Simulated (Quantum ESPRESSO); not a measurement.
# Neighbours in ErCo₂, shell by shell

ErCo₂, cubic, space group Fd3̄m (No. 227), a = 7.081 Å. Cell and atoms were relaxed with PBEsol+U in Quantum ESPRESSO.

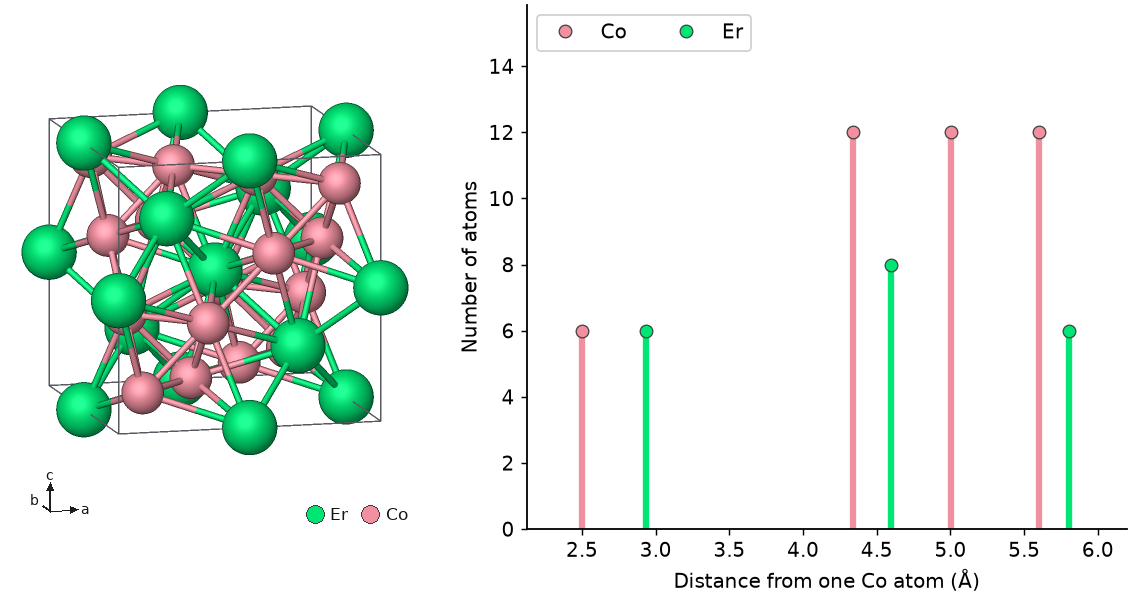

Counting outward from one Co, the atoms come in shells: 6 Co at 2.50 Å, 6 Er at 2.94 Å, 12 Co at 4.34 Å and 8 Er at 4.60 Å. These are the distances at which a pair distribution function of the crystal peaks. The nearest atoms are Co themselves.

| distance (Å) | element | atoms |
| --- | --- | --- |
| 2.503 | Co | 6 |
| 2.936 | Er | 6 |
| 4.336 | Co | 12 |
| 4.599 | Er | 8 |
| 5.007 | Co | 12 |
| 5.598 | Co | 12 |
| 5.804 | Er | 6 |

Run time: 11 min on 4 MPI ranks of Arm Neoverse V1, shared host (Quantum ESPRESSO's pw.x, cell relaxation, PBEsol+U, spin-polarised, ErCo2, 6 atoms, k-mesh 6×6×6, cutoff 1306.1 eV).

[This study's Quantum ESPRESSO runs used version 7.5.]
